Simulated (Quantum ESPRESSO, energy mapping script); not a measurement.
## Spin model of NaNiO2 from collinear orders (strain in the xy plane -2 %): run 2 (compensated +−; cell A, 8 atoms)

Quantum ESPRESSO 7.5; PBE with U = 6 eV on Ni d, ortho-atomic projectors, GBRV potentials.

This order reverses 2 of the 2 neighbours at 2.80 Å, 2 of the 4 neighbours at 2.96 Å and 2 of the 4 neighbours at 5.46 Å, counted for an average magnetic atom.

Input file pw.in:

```
&control
  calculation = 'scf'
  prefix = 'pw'
  outdir = './tmp/'
  pseudo_dir = './pseudo/'
  verbosity = 'low'
/
&system
  ibrav = 0
  nat = 8
  ntyp = 4
  ecutwfc = 45
  ecutrho = 360
  nbnd = 52
  occupations = 'smearing'
  smearing = 'fd'
  degauss = 0.00367493
  nspin = 2
  starting_magnetization(1) = 0.1111
  starting_magnetization(2) = -0.1111
/
&electrons
  conv_thr = 2.0e-08
  electron_maxstep = 120
  mixing_beta = 0.3
  mixing_mode = 'plain'
/
ATOMIC_SPECIES
  Ni1 58.6934 Ni.upf
  Ni2 58.6934 Ni.upf
  Na 22.9898 Na.upf
  O 15.9990 O.upf
CELL_PARAMETERS angstrom
  2.61170000 -1.40140000 0.00000000
  -2.61170000 -4.20420000 0.00000000
  -0.69319392 1.40140000 -5.23599754
ATOMIC_POSITIONS crystal
  Ni1 0.00000000 0.00000000 0.00000000
  Ni2 0.50000000 0.50000000 0.00000000
  Na 0.25000000 0.75000000 0.50000000
  Na 0.75000000 0.25000000 0.50000000
  O 0.62200000 0.86100000 0.20500000
  O 0.12200000 0.36100000 0.20500000
  O 0.87800000 0.63900000 0.79500000
  O 0.37800000 0.13900000 0.79500000
K_POINTS automatic
  7 4 4 0 0 0
HUBBARD {ortho-atomic}
U Ni1-3d 6
U Ni2-3d 6
```

Launch:

```bash
$ OMP_NUM_THREADS=1 mpirun -n 8 pw.x -nk 8 -in pw.in > pw.out
```

**Question.** What does this run give for the spin moment in the sphere?

Opposed moments of equal size cancel, so the cell has no net moment. Symmetry leaves 3 kinds of site among the 8 atoms, and equivalent atoms carry values of equal size.

Spin moment in the sphere by atom:

```
atom  spin moment in the sphere (μB)
 Na1                            0.00
 Na2                            0.00
 Ni3                            1.05
 Ni4                           -1.05
  O5                            0.07
  O6                           -0.07
  O7                           -0.07
  O8                            0.07
```

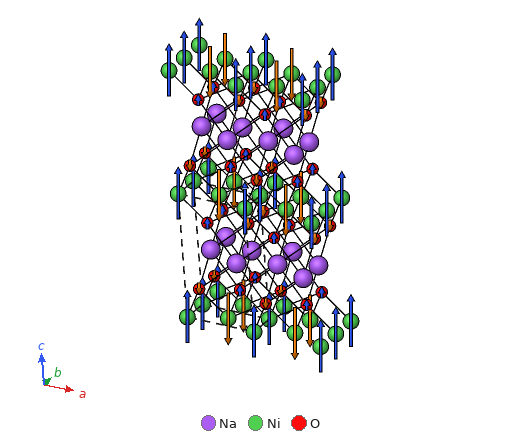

Spin moment in the sphere as arrows, the longest 1.05 μB. Up and down stand for the sign. Arrows give size and sign along the axis of quantisation, drawn up and down the page. Each arrow also spans its atom, so small moments look longer than they are. The two directions have two colours. Bonds to atoms that aren't drawn are left out. 2×2×2 cells are drawn. Some periodic images of atoms are drawn too.

Measured cost: 5.4 min on 8 MPI ranks of Arm Neoverse N1, shared host (Quantum ESPRESSO's pw.x, SCF, PBE+U, spin-polarised, NaNiO2, 8 atoms, k-mesh 7×4×4, cutoff 612.3 eV).

[Logs and program files are shortened in this print: banners, set-up blocks, solver, clock and traceback lines can be left out without a mark of their own.]

[Logs are printed without paths, hosts, clocks, repeated set-up lines and the standing remarks that a program may print on its own settings, such as how far it seeks lower states.]

[Hosts, paths, dates, database ids (printed as entryN), source tags and the programs' standing remarks are cut or masked in the printed files.]

[Where a cell is said to come from a database of computed structures, the database is the Materials Project.]
